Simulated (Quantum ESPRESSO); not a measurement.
# Phonons of CdS

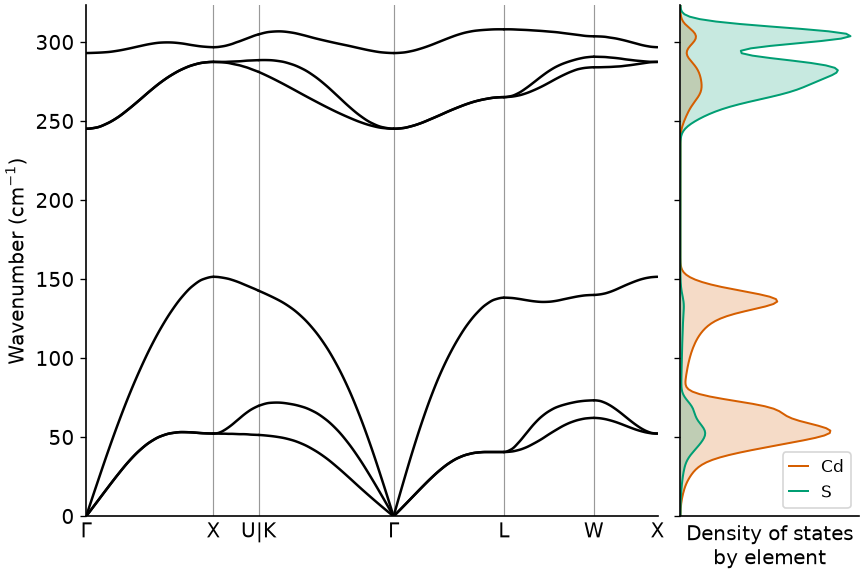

Hawleyite (CdS, space group F4̄3m, No. 216), with a = 5.762 Å. The plot shows phonons computed with LDA in Quantum ESPRESSO by density-functional perturbation theory on 4 × 4 × 4 wavevectors (a plane-wave cutoff of 544 eV and 8 × 8 × 8 k-points), at the computed lattice constants. The density of states is smoothed a little.

With two atoms in the primitive cell there are six branches, three of them acoustic. The top of the dispersion is 308 cm⁻¹, reached at L. Between 152 and 245 cm⁻¹ there are no modes; this gap parts the acoustic from the optical branches. Under the gap Cd carries about 90 % of the kinetic energy, over it S carries about 90 %. The slopes of the acoustic branches next to Γ give speeds of sound towards X of 1.8 km/s for the two transverse waves and 4.2 km/s for the longitudinal one. Along Γ–X, for example, the two lowest branches coincide: they are the transverse acoustic pair, which reaches 52.4 cm⁻¹ at X. At 300 K the thermal energy kT corresponds to 209 cm⁻¹; the harmonic heat capacity then reaches 92 % of the classical 3R per mole of atoms.

Wall times in the study that this comes from, which may hold more runs than are used here (LDA, CdS, 2 atoms, k-mesh 8×8×8, cutoff 40 Ry), on shared hosts:

| program | run | q-mesh | hardware | wall time |
| --- | --- | --- | --- | --- |
| Quantum ESPRESSO's pw.x | SCF | – | 4 MPI ranks of Intel Xeon Platinum 8581C at 2.10GHz (Emerald Rapids) | 4.3 s |
| Quantum ESPRESSO's ph.x | phonons by linear response | 4×4×4 | 4 MPI ranks of Intel Xeon Platinum 8581C at 2.10GHz (Emerald Rapids) | 20 min |
| Quantum ESPRESSO's matdyn.x | phonon dispersion | 4×4×4 | 1 thread of Intel Xeon Platinum 8581C at 2.10GHz (Emerald Rapids) | 0.6 s |

Each time is that of one step. Some steps read the files of earlier runs, which need not all be listed here.

[This study's Quantum ESPRESSO runs used version 7.5.]
